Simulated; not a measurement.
**AlSiH₃ (triplet): PBE, r2SCAN, PBE0, B3LYP, CAM-B3LYP over vertical spin and charge gaps and displaced geometries, cc-pVDZ**

How well do these functionals follow the top wave-function level for AlSiH₃ (triplet) over vertical spin and charge gaps and displaced geometries?

Method: cc-pVDZ, all electrons in the functionals; program: unnamed code, Gaussian basis.

Plan: PBE, r2SCAN, PBE0, B3LYP, CAM-B3LYP, at charge 0, triplet; charge 0, singlet; charge 0, quintet; charge 1, doublet; charge 1, quartet; displaced geometry v1; displaced geometry v2 (not every functional at every point).

32 further runs of the same task are left out: 6 for a known fault of the program, 11 that didn't finish, 15 set aside as unsound or not needed.

**1. The system**

The geometry is a PBE0/def2-TZVP stationary point (not a proven minimum).

5 atoms, charge 0, spin multiplicity 3.

Atoms are counted from 1 here; the program's logs count them from 0.

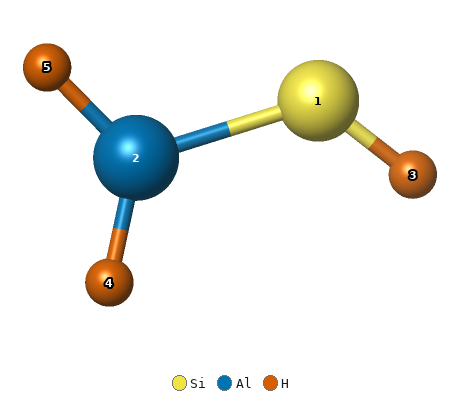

The geometry (silicon yellow, aluminium blue, hydrogen orange); atoms are numbered from 1 in the order of the file.

Coordinates:

```
Si    0.0000   -0.0881    1.2007
Al    0.0000    0.0452   -1.1844
H     0.0000    1.0904    2.1256
H     0.0000    1.4686   -1.8856
H     0.0000   -1.3154   -1.9927
```

No dispersion term is added. B3LYP takes the VWN-RPA correlation.

The geometry shown and the zero of energy belong to the point charge 0, triplet. The yardstick, UCCSDT(Q), and other wave-function levels (R restricted, U unrestricted, valence and pair active spaces) come from earlier runs.

**2. PBE, charge 0, triplet**

Input file in.yaml:

```yaml
crystal:
  periodic: [false, false, false]
  atoms:
    - {symbol: Si, position_ang: [0.000000, -0.088069, 1.200716]}
    - {symbol: Al, position_ang: [0.000000, 0.045214, -1.184371]}
    - {symbol: H, position_ang: [0.000000, 1.090439, 2.125646]}
    - {symbol: H, position_ang: [0.000000, 1.468638, -1.885604]}
    - {symbol: H, position_ang: [0.000000, -1.315430, -1.992670]}
basis:
  gaussian: {orbitals: cc-pVDZ}
magnetization: {spin_polarized: true, initial_magnetization: 2}
hamiltonian: {xc: {name: PBE}}
output: {orbitals: {seedname: orbitals}}
```

The run is started by

```sh
$ dft run in.yaml --threads 1 --pin off --events-out ev --progress --plain --max-ram 2393MiB
```

What it wrote, shortened:

```text
Functional definition: PBE
  name "PBE"
  cite "Perdew, Burke & Ernzerhof, Phys. Rev. Lett. 77, 3865 (1996) doi:10.1103/PhysRevLett.77.3865"
  parent pbe
[...]
665 factors; their error is unknown
[...]
mean field -14512.56956932 eV, -533.3270946995 hartree, gradient 1.9e-5 eV, S^2 2.004680; 0 other end points of the search recorded, 0 dependent functions left out
reference -14512.56961033 eV, -533.3270962068 hartree; 16, 14 occupied and 35, 37 virtual orbitals, 665 factors
Total energy: -14512.56961033 eV, -533.3270962068 hartree
```

Run time: 2.5 s. Hardware: 1 thread of Arm Neoverse N1, shared host.

From the report: ⟨S²⟩ of the determinant 2.005 (pure triplet: 2.00).

**3. PBE, charge 0, singlet**

Edit in.yaml of step 2 so:

```diff
@@ -10,3 +10,3 @@
   gaussian: {orbitals: cc-pVDZ}
-magnetization: {spin_polarized: true, initial_magnetization: 2}
+magnetization: {spin_polarized: true, initial_magnetization: 0}
 hamiltonian: {xc: {name: PBE}}
```

Launched as before.

What it wrote, shortened:

```text
Functional definition: PBE
  name "PBE"
  cite "Perdew, Burke & Ernzerhof, Phys. Rev. Lett. 77, 3865 (1996) doi:10.1103/PhysRevLett.77.3865"
  parent pbe
[...]
665 factors; their error is unknown
[...]
mean field -14512.31854284 eV, -533.3178696467 hartree, gradient 7.6e-6 eV, S^2 0.981752; 12 other end points of the search recorded, 0 dependent functions left out
reference -14512.31858263 eV, -533.3178711087 hartree; 15, 15 occupied and 36, 36 virtual orbitals, 665 factors
Total energy: -14512.31858263 eV, -533.3178711087 hartree
```

It took 21 s on 1 thread of Arm Neoverse N1, shared host.

From the report: ⟨S²⟩ of the determinant 0.982 (pure singlet: 0.00). The determinant is far from a pure spin state, so its energy mixes those of several spin states (harmless only where they are near-degenerate, as at dissociation).

From charge 0, triplet: +24.2 kJ/mol.

**4. PBE, charge 0, quintet**

Edit in.yaml of step 3 so:

```diff
@@ -10,3 +10,3 @@
   gaussian: {orbitals: cc-pVDZ}
-magnetization: {spin_polarized: true, initial_magnetization: 0}
+magnetization: {spin_polarized: true, initial_magnetization: 4}
 hamiltonian: {xc: {name: PBE}}
```

Launched as before.

What it wrote, shortened:

```text
Functional definition: PBE
  name "PBE"
  cite "Perdew, Burke & Ernzerhof, Phys. Rev. Lett. 77, 3865 (1996) doi:10.1103/PhysRevLett.77.3865"
  parent pbe
[...]
665 factors; their error is unknown
[...]
mean field -14507.75414695 eV, -533.1501311916 hartree, gradient 1.4e-5 eV, S^2 6.006479; 8 other end points of the search recorded, 0 dependent functions left out
reference -14507.75419135 eV, -533.1501328231 hartree; 17, 13 occupied and 34, 38 virtual orbitals, 665 factors
Total energy: -14507.75419135 eV, -533.1501328231 hartree
```

Wall time 13 s (1 thread of Arm Neoverse N1, shared host).

From the report: ⟨S²⟩ of the determinant 6.006 (pure quintet: 6.00).

From charge 0, triplet: +464.6 kJ/mol.

**5. PBE, charge 1, doublet**

Edit in.yaml of step 4 so:

```diff
@@ -10,3 +10,4 @@
   gaussian: {orbitals: cc-pVDZ}
-magnetization: {spin_polarized: true, initial_magnetization: 4}
+total_charge: 1
+magnetization: {spin_polarized: true, initial_magnetization: 1}
 hamiltonian: {xc: {name: PBE}}
```

Launched as before.

What it wrote, shortened:

```text
Functional definition: PBE
  name "PBE"
  cite "Perdew, Burke & Ernzerhof, Phys. Rev. Lett. 77, 3865 (1996) doi:10.1103/PhysRevLett.77.3865"
  parent pbe
[...]
665 factors; their error is unknown
[...]
mean field -14504.35664966 eV, -533.0252754690 hartree, gradient 1.8e-5 eV, S^2 0.753267; 10 other end points of the search recorded, 0 dependent functions left out
reference -14504.35669073 eV, -533.0252769781 hartree; 15, 14 occupied and 36, 37 virtual orbitals, 665 factors
Total energy: -14504.35669073 eV, -533.0252769781 hartree
```

It took 13 s on 1 thread of Arm Neoverse N1, shared host.

From the report: ⟨S²⟩ of the determinant 0.753 (pure doublet: 0.75).

From charge 0, triplet: +792.4 kJ/mol.

**6. PBE, charge 1, quartet**

Edit in.yaml of step 5 so:

```diff
@@ -11,3 +11,3 @@
 total_charge: 1
-magnetization: {spin_polarized: true, initial_magnetization: 1}
+magnetization: {spin_polarized: true, initial_magnetization: 3}
 hamiltonian: {xc: {name: PBE}}
```

Same command.

What it wrote, shortened:

```text
Functional definition: PBE
  name "PBE"
  cite "Perdew, Burke & Ernzerhof, Phys. Rev. Lett. 77, 3865 (1996) doi:10.1103/PhysRevLett.77.3865"
  parent pbe
[...]
665 factors; their error is unknown
[...]
mean field -14502.40447885 eV, -532.9535345148 hartree, gradient 1.0e-5 eV, S^2 3.753414; 3 other end points of the search recorded, 0 dependent functions left out
reference -14502.40452179 eV, -532.9535360928 hartree; 16, 13 occupied and 35, 38 virtual orbitals, 665 factors
Total energy: -14502.40452179 eV, -532.9535360928 hartree
```

It took 6 s on 1 thread of Arm Neoverse N1, shared host.

From the report: ⟨S²⟩ of the determinant 3.753 (pure quartet: 3.75).

From charge 0, triplet: +980.8 kJ/mol.

**7. PBE, displaced geometry v1**

Input file in.yaml:

```yaml
crystal:
  periodic: [false, false, false]
  atoms:
    - {symbol: Si, position_ang: [0.002236, -0.080919, 1.208554]}
    - {symbol: Al, position_ang: [0.001402, 0.036221, -1.187686]}
    - {symbol: H, position_ang: [0.049366, 1.140756, 2.079718]}
    - {symbol: H, position_ang: [-0.053410, 1.456141, -1.901730]}
    - {symbol: H, position_ang: [-0.095795, -1.311748, -2.060285]}
basis:
  gaussian: {orbitals: cc-pVDZ}
magnetization: {spin_polarized: true, initial_magnetization: 2}
hamiltonian: {xc: {name: PBE}}
output: {orbitals: {seedname: orbitals}}
```

Same command.

What it wrote, shortened:

```text
Functional definition: PBE
  name "PBE"
  cite "Perdew, Burke & Ernzerhof, Phys. Rev. Lett. 77, 3865 (1996) doi:10.1103/PhysRevLett.77.3865"
  parent pbe
[...]
665 factors; their error is unknown
[...]
mean field -14512.56621474 eV, -533.3269714211 hartree, gradient 2.2e-5 eV, S^2 2.004627; 0 other end points of the search recorded, 0 dependent functions left out
reference -14512.56625591 eV, -533.3269729339 hartree; 16, 14 occupied and 35, 37 virtual orbitals, 665 factors
Total energy: -14512.56625591 eV, -533.3269729339 hartree
```

Run time: 2.1 s. Hardware: 1 thread of Arm Neoverse N1, shared host.

From the report: ⟨S²⟩ of the determinant 2.005 (pure triplet: 2.00).

From charge 0, triplet: +0.3 kJ/mol.

**8. PBE, displaced geometry v2**

Input file in.yaml:

```yaml
crystal:
  periodic: [false, false, false]
  atoms:
    - {symbol: Si, position_ang: [0.080077, -0.088457, 1.196306]}
    - {symbol: Al, position_ang: [-0.084797, 0.053200, -1.177187]}
    - {symbol: H, position_ang: [-0.008176, 1.066001, 2.124650]}
    - {symbol: H, position_ang: [0.074932, 1.388931, -1.868386]}
    - {symbol: H, position_ang: [-0.028126, -1.414270, -2.078335]}
basis:
  gaussian: {orbitals: cc-pVDZ}
magnetization: {spin_polarized: true, initial_magnetization: 2}
hamiltonian: {xc: {name: PBE}}
output: {orbitals: {seedname: orbitals}}
```

The command is unchanged.

What it wrote, shortened:

```text
Functional definition: PBE
  name "PBE"
  cite "Perdew, Burke & Ernzerhof, Phys. Rev. Lett. 77, 3865 (1996) doi:10.1103/PhysRevLett.77.3865"
  parent pbe
[...]
665 factors; their error is unknown
[...]
mean field -14512.40123683 eV, -533.3209085945 hartree, gradient 1.5e-5 eV, S^2 2.004898; 0 other end points of the search recorded, 0 dependent functions left out
reference -14512.40127803 eV, -533.3209101087 hartree; 16, 14 occupied and 35, 37 virtual orbitals, 665 factors
Total energy: -14512.40127803 eV, -533.3209101087 hartree
```

Wall time 2.3 s (1 thread of Arm Neoverse N1, shared host).

From the report: ⟨S²⟩ of the determinant 2.005 (pure triplet: 2.00).

From charge 0, triplet: +16.2 kJ/mol.

**9. r2SCAN, charge 0, triplet**

Input file in.yaml:

```yaml
crystal:
  periodic: [false, false, false]
  atoms:
    - {symbol: Si, position_ang: [0.000000, -0.088069, 1.200716]}
    - {symbol: Al, position_ang: [0.000000, 0.045214, -1.184371]}
    - {symbol: H, position_ang: [0.000000, 1.090439, 2.125646]}
    - {symbol: H, position_ang: [0.000000, 1.468638, -1.885604]}
    - {symbol: H, position_ang: [0.000000, -1.315430, -1.992670]}
basis:
  gaussian: {orbitals: cc-pVDZ}
magnetization: {spin_polarized: true, initial_magnetization: 2}
hamiltonian: {xc: {name: r2SCAN}}
output: {forces: true}
```

The command is unchanged.

What it wrote:

```text
Functional definition: r2SCAN
  name "r2SCAN"
  cite "Furness, Kaplan, Ning, Perdew & Sun, J. Phys. Chem. Lett. 11, 8208 (2020) doi:10.1021/acs.jpclett.0c02405"
  cite "Furness, Kaplan, Ning, Perdew & Sun, J. Phys. Chem. Lett. 11, 9248 (2020) doi:10.1021/acs.jpclett.0c03077"
  parent r2scan
  parameter k0 = 0.174
  parameter k1 = 0.065
  parameter a1 = 4.9479
  exchange = r2scan_x(k0 = k0, k1 = k1, a1 = a1)
  correlation = r2scan_c
665 factors; their error is unknown
mean field evaluation 1: about -14518.4438 eV, gradient 8.2e0 eV
mean field evaluation 2: about -14518.9514 eV, gradient 4.0e0 eV
mean field evaluation 4: about -14519.1299 eV, gradient 3.6e-1 eV
mean field evaluation 8: about -14519.1054 eV, gradient 5.4e-2 eV
mean field evaluation 16: about -14519.1054 eV, gradient 6.9e-5 eV
mean field -14519.10540203 eV, -533.5672821214 hartree, gradient 6.9e-5 eV, S^2 2.009675; 0 other end points of the search recorded, 0 dependent functions left out
the calculation of the forces begins
reference -14519.10541683 eV, -533.5672826654 hartree; 16, 14 occupied and 35, 37 virtual orbitals, 665 factors
Total energy: -14519.10541683 eV, -533.5672826654 hartree
Atom 0 at     0.000000    -0.088069     1.200716 Å, force    -0.000000    -0.129094    -0.026855 eV/Å
Atom 1 at     0.000000     0.045214    -1.184371 Å, force     0.000000    -0.032591     0.002899 eV/Å
Atom 2 at     0.000000     1.090439     2.125646 Å, force     0.000000     0.142497     0.128929 eV/Å
Atom 3 at     0.000000     1.468638    -1.885604 Å, force    -0.000000     0.099852    -0.043902 eV/Å
Atom 4 at     0.000000    -1.315430    -1.992670 Å, force     0.000000    -0.080664    -0.061071 eV/Å
Dipole moment:     0.000000     0.012464     0.021289 e Å
```

It took 7 s on 1 thread of Arm Neoverse N1, shared host.

From the report: ⟨S²⟩ of the determinant 2.010 (pure triplet: 2.00).

**10. r2SCAN, charge 0, singlet**

Edit in.yaml of step 9 so:

```diff
@@ -10,4 +10,3 @@
   gaussian: {orbitals: cc-pVDZ}
-magnetization: {spin_polarized: true, initial_magnetization: 2}
+magnetization: {spin_polarized: true, initial_magnetization: 0}
 hamiltonian: {xc: {name: r2SCAN}}
-output: {forces: true}
```

Same command.

What it wrote, shortened:

```text
Functional definition: r2SCAN
  name "r2SCAN"
  cite "Furness, Kaplan, Ning, Perdew & Sun, J. Phys. Chem. Lett. 11, 8208 (2020) doi:10.1021/acs.jpclett.0c02405"
  cite "Furness, Kaplan, Ning, Perdew & Sun, J. Phys. Chem. Lett. 11, 9248 (2020) doi:10.1021/acs.jpclett.0c03077"
  parent r2scan
[...]
665 factors; their error is unknown
[...]
mean field -14518.86789489 eV, -533.5585538951 hartree, gradient 8.1e-6 eV, S^2 0.999204; 11 other end points of the search recorded, 0 dependent functions left out
reference -14518.86790936 eV, -533.5585544268 hartree; 15, 15 occupied and 36, 36 virtual orbitals, 665 factors
Total energy: -14518.86790936 eV, -533.5585544268 hartree
```

Run time: 51 s. Hardware: 1 thread of Arm Neoverse N1, shared host.

From the report: ⟨S²⟩ of the determinant 0.999 (pure singlet: 0.00). The determinant is far from a pure spin state, so its energy mixes those of several spin states (harmless only where they are near-degenerate, as at dissociation).

From charge 0, triplet: +22.9 kJ/mol.

**11. r2SCAN, charge 0, quintet**

Edit in.yaml of step 10 so:

```diff
@@ -10,3 +10,4 @@
   gaussian: {orbitals: cc-pVDZ}
-magnetization: {spin_polarized: true, initial_magnetization: 0}
+magnetization: {spin_polarized: true, initial_magnetization: 4}
 hamiltonian: {xc: {name: r2SCAN}}
+output: {forces: true}
```

The command is unchanged.

What it wrote:

```text
Functional definition: r2SCAN
  name "r2SCAN"
  cite "Furness, Kaplan, Ning, Perdew & Sun, J. Phys. Chem. Lett. 11, 8208 (2020) doi:10.1021/acs.jpclett.0c02405"
  cite "Furness, Kaplan, Ning, Perdew & Sun, J. Phys. Chem. Lett. 11, 9248 (2020) doi:10.1021/acs.jpclett.0c03077"
  parent r2scan
  parameter k0 = 0.174
  parameter k1 = 0.065
  parameter a1 = 4.9479
  exchange = r2scan_x(k0 = k0, k1 = k1, a1 = a1)
  correlation = r2scan_c
665 factors; their error is unknown
mean field evaluation 1: about -14513.3362 eV, gradient 8.4e0 eV
mean field evaluation 2: about -14510.0739 eV, gradient 1.7e1 eV
mean field evaluation 4: about -14513.3535 eV, gradient 7.5e0 eV
mean field evaluation 8: about -14514.2775 eV, gradient 5.6e-1 eV
mean field evaluation 16: about -14514.2586 eV, gradient 1.5e-2 eV
mean field evaluation 32: about -14509.5651 eV, gradient 1.4e1 eV
mean field evaluation 64: about -14512.9384 eV, gradient 2.1e0 eV
mean field evaluation 96: about -14511.7186 eV, gradient 3.1e0 eV
mean field -14514.25858036 eV, -533.3891647104 hartree, gradient 7.5e-6 eV, S^2 6.018184; 8 other end points of the search recorded, 0 dependent functions left out
the calculation of the forces begins
reference -14514.25859601 eV, -533.3891652857 hartree; 17, 13 occupied and 34, 38 virtual orbitals, 665 factors
Total energy: -14514.25859601 eV, -533.3891652857 hartree
Atom 0 at     0.000000    -0.088069     1.200716 Å, force    -0.000000    -1.373835     1.589219 eV/Å
Atom 1 at     0.000000     0.045214    -1.184371 Å, force     0.000000     2.100554    -1.167666 eV/Å
Atom 2 at     0.000000     1.090439     2.125646 Å, force     0.000000     0.487479    -0.193088 eV/Å
Atom 3 at     0.000000     1.468638    -1.885604 Å, force    -0.000000    -0.054127    -0.210029 eV/Å
Atom 4 at     0.000000    -1.315430    -1.992670 Å, force    -0.000000    -1.160071    -0.018435 eV/Å
Dipole moment:    -0.000000    -0.188157     0.325703 e Å
```

Run time: 37 s. Hardware: 1 thread of Arm Neoverse N1, shared host.

From the report: ⟨S²⟩ of the determinant 6.018 (pure quintet: 6.00).

From charge 0, triplet: +467.6 kJ/mol.

**12. r2SCAN, charge 1, doublet**

Edit in.yaml of step 11 so:

```diff
@@ -10,3 +10,4 @@
   gaussian: {orbitals: cc-pVDZ}
-magnetization: {spin_polarized: true, initial_magnetization: 4}
+total_charge: 1
+magnetization: {spin_polarized: true, initial_magnetization: 1}
 hamiltonian: {xc: {name: r2SCAN}}
```

Launched as before.

What it wrote:

```text
Functional definition: r2SCAN
  name "r2SCAN"
  cite "Furness, Kaplan, Ning, Perdew & Sun, J. Phys. Chem. Lett. 11, 8208 (2020) doi:10.1021/acs.jpclett.0c02405"
  cite "Furness, Kaplan, Ning, Perdew & Sun, J. Phys. Chem. Lett. 11, 9248 (2020) doi:10.1021/acs.jpclett.0c03077"
  parent r2scan
  parameter k0 = 0.174
  parameter k1 = 0.065
  parameter a1 = 4.9479
  exchange = r2scan_x(k0 = k0, k1 = k1, a1 = a1)
  correlation = r2scan_c
665 factors; their error is unknown
mean field evaluation 1: about -14509.7810 eV, gradient 9.5e0 eV
mean field evaluation 2: about -14503.1184 eV, gradient 2.1e1 eV
mean field evaluation 4: about -14510.7269 eV, gradient 1.1e0 eV
mean field evaluation 8: about -14510.7488 eV, gradient 6.5e-2 eV
mean field evaluation 16: about -14510.7211 eV, gradient 4.1e-5 eV
mean field evaluation 32: about -14510.2762 eV, gradient 6.5e-4 eV
mean field -14510.72107088 eV, -533.2591636347 hartree, gradient 8.5e-6 eV, S^2 0.756888; 6 other end points of the search recorded, 0 dependent functions left out
the calculation of the forces begins
reference -14510.72108577 eV, -533.2591641821 hartree; 15, 14 occupied and 36, 37 virtual orbitals, 665 factors
Total energy: -14510.72108577 eV, -533.2591641821 hartree
Atom 0 at     0.000000    -0.088069     1.200716 Å, force    -0.000000    -0.119413     1.654548 eV/Å
Atom 1 at     0.000000     0.045214    -1.184371 Å, force     0.000000    -0.061252    -2.435880 eV/Å
Atom 2 at     0.000000     1.090439     2.125646 Å, force     0.000000     0.086034     0.099633 eV/Å
Atom 3 at     0.000000     1.468638    -1.885604 Å, force    -0.000000     0.126867     0.352359 eV/Å
Atom 4 at     0.000000    -1.315430    -1.992670 Å, force     0.000000    -0.032236     0.329340 eV/Å
Dipole moment:     0.000000     0.033852     0.466559 e Å
```

It took 20 s on 1 thread of Arm Neoverse N1, shared host.

From the report: ⟨S²⟩ of the determinant 0.757 (pure doublet: 0.75).

From charge 0, triplet: +809.0 kJ/mol.

**13. r2SCAN, charge 1, quartet**

Edit in.yaml of step 12 so:

```diff
@@ -11,3 +11,3 @@
 total_charge: 1
-magnetization: {spin_polarized: true, initial_magnetization: 1}
+magnetization: {spin_polarized: true, initial_magnetization: 3}
 hamiltonian: {xc: {name: r2SCAN}}
```

Same command.

What it wrote:

```text
Functional definition: r2SCAN
  name "r2SCAN"
  cite "Furness, Kaplan, Ning, Perdew & Sun, J. Phys. Chem. Lett. 11, 8208 (2020) doi:10.1021/acs.jpclett.0c02405"
  cite "Furness, Kaplan, Ning, Perdew & Sun, J. Phys. Chem. Lett. 11, 9248 (2020) doi:10.1021/acs.jpclett.0c03077"
  parent r2scan
  parameter k0 = 0.174
  parameter k1 = 0.065
  parameter a1 = 4.9479
  exchange = r2scan_x(k0 = k0, k1 = k1, a1 = a1)
  correlation = r2scan_c
665 factors; their error is unknown
mean field evaluation 1: about -14507.7894 eV, gradient 9.5e0 eV
mean field evaluation 2: about -14506.3741 eV, gradient 1.4e1 eV
mean field evaluation 4: about -14508.4951 eV, gradient 5.3e0 eV
mean field evaluation 8: about -14508.8750 eV, gradient 3.9e-1 eV
mean field evaluation 16: about -14508.8519 eV, gradient 8.7e-4 eV
mean field evaluation 32: about -14508.8041 eV, gradient 6.0e-1 eV
mean field -14508.85190003 eV, -533.1904728729 hartree, gradient 1.2e-5 eV, S^2 3.760043; 3 other end points of the search recorded, 0 dependent functions left out
the calculation of the forces begins
reference -14508.85191513 eV, -533.1904734278 hartree; 16, 13 occupied and 35, 38 virtual orbitals, 665 factors
Total energy: -14508.85191513 eV, -533.1904734278 hartree
Atom 0 at     0.000000    -0.088069     1.200716 Å, force    -0.000000    -1.419260     0.971579 eV/Å
Atom 1 at     0.000000     0.045214    -1.184371 Å, force     0.000000     1.658782    -1.498025 eV/Å
Atom 2 at     0.000000     1.090439     2.125646 Å, force     0.000000     0.683253    -0.109722 eV/Å
Atom 3 at     0.000000     1.468638    -1.885604 Å, force    -0.000000     0.029634     0.264127 eV/Å
Atom 4 at     0.000000    -1.315430    -1.992670 Å, force    -0.000000    -0.952409     0.372040 eV/Å
Dipole moment:     0.000000    -0.054757     0.013330 e Å
```

Wall time 15 s (1 thread of Arm Neoverse N1, shared host).

From the report: ⟨S²⟩ of the determinant 3.760 (pure quartet: 3.75).

From charge 0, triplet: +989.3 kJ/mol.

**14. r2SCAN, displaced geometry v1**

Input file in.yaml:

```yaml
crystal:
  periodic: [false, false, false]
  atoms:
    - {symbol: Si, position_ang: [0.002236, -0.080919, 1.208554]}
    - {symbol: Al, position_ang: [0.001402, 0.036221, -1.187686]}
    - {symbol: H, position_ang: [0.049366, 1.140756, 2.079718]}
    - {symbol: H, position_ang: [-0.053410, 1.456141, -1.901730]}
    - {symbol: H, position_ang: [-0.095795, -1.311748, -2.060285]}
basis:
  gaussian: {orbitals: cc-pVDZ}
magnetization: {spin_polarized: true, initial_magnetization: 2}
hamiltonian: {xc: {name: r2SCAN}}
```

The command is unchanged.

What it wrote, shortened:

```text
Functional definition: r2SCAN
  name "r2SCAN"
  cite "Furness, Kaplan, Ning, Perdew & Sun, J. Phys. Chem. Lett. 11, 8208 (2020) doi:10.1021/acs.jpclett.0c02405"
  cite "Furness, Kaplan, Ning, Perdew & Sun, J. Phys. Chem. Lett. 11, 9248 (2020) doi:10.1021/acs.jpclett.0c03077"
  parent r2scan
[...]
665 factors; their error is unknown
[...]
mean field -14519.09598679 eV, -533.5669361177 hartree, gradient 8.1e-5 eV, S^2 2.009562; 0 other end points of the search recorded, 0 dependent functions left out
reference -14519.09600159 eV, -533.5669366617 hartree; 16, 14 occupied and 35, 37 virtual orbitals, 665 factors
Total energy: -14519.09600159 eV, -533.5669366617 hartree
```

Run time: 6.5 s. Hardware: 1 thread of Arm Neoverse N1, shared host.

From the report: ⟨S²⟩ of the determinant 2.010 (pure triplet: 2.00).

From charge 0, triplet: +0.9 kJ/mol.

[end of part 1 of 3]
